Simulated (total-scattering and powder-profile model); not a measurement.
# V₂CuS₄: G(r) from the crystal structure

V₂CuS₄, cubic, space group Fd3̄m (No. 227), a = 9.872 Å (computed by DFT). Total scattering of neutrons by this structure would give the G(r) below, computed and cut at Q = 25 Å⁻¹.

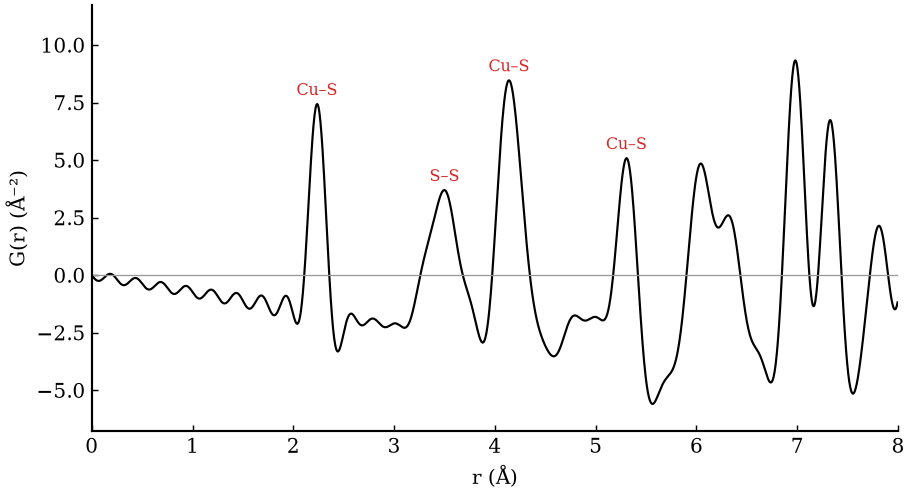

Cu–S pairs make the first peak, at 2.24 Å. In the structure Cu has four S neighbours at 2.24 Å. V–S pairs at 2.41 Å lie under the same peak or beside it. Next come S–S pairs at 3.32 Å. Below the first distance there are no pairs, so G(r) falls along −4πρ₀r, here with ρ₀ = 0.058 atoms/Å³; the ripples on that line and between the peaks come from the cut at Q = 25 Å⁻¹. V scatters neutrons with the opposite phase, so pairs of V with Cu give minima instead of peaks.

| pair | distance (Å) | neighbours per first atom |
| --- | --- | --- |
| Cu–S | 2.24 | 4 |
| V–S | 2.41 | 6 |
| S–S | 3.32 | 3 |
| V–V | 3.49 | 6 |
| S–S | 3.49 | 6 |
| S–S | 3.66 | 3 |
| V–Cu | 4.09 | 6 |
